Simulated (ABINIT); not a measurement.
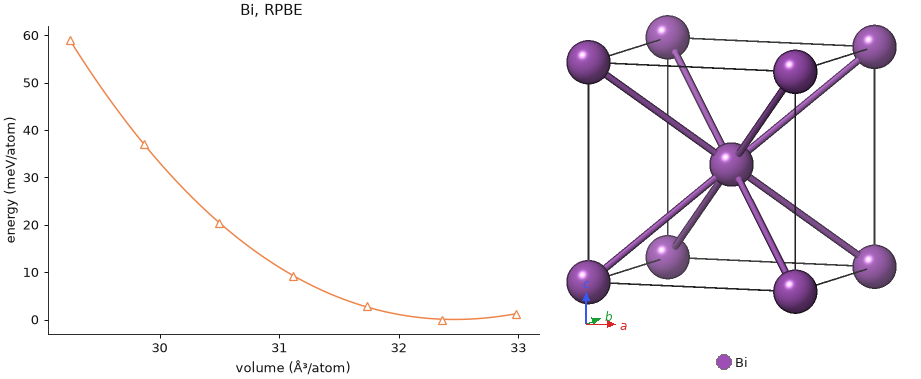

Plotted: energy against volume for Bi, space group Im-3m (No. 229). The conventional cell is drawn beside the plot.

Cell as given: a = 3.432 Å, b = 3.432 Å, c = 3.432 Å, α = 109.47°, β = 109.47°, γ = 109.47°; 1 atom.

How it was computed, with ABINIT 10.8.3: plane-wave DFT, no spin polarisation; energies at scaled volumes of the given cell, shape and fractions fixed, counted from the fit's minimum, third-order Birch-Murnaghan fit. Level: RPBE.

- k mesh: 9×9×9
- occupations: Fermi–Dirac
- smearing width: 0.05 eV
- potentials: JTH PAW PBE v2.0
- wave cutoff: 408.2 eV
- program settings: ecut fine grid 816.342 eV

### Give the fitted equation-of-state parameters.

A third-order Birch–Murnaghan fit gives V0 = 32.47 Å³/atom, B0 = 49 GPa and B′ = 4.5.

Keep in mind: pressures at fixed basis lie under the slope of the energies; spin-orbit coupling left out, heavy elements; the cutoff is too low for a sound stress, which is left out.

Time and hardware: the RPBE equation of state behind this needed 47 s on one thread of Arm Neoverse V1. Command: `abinit run.abi > log 2>&1`. The host was shared, so the time is rough.
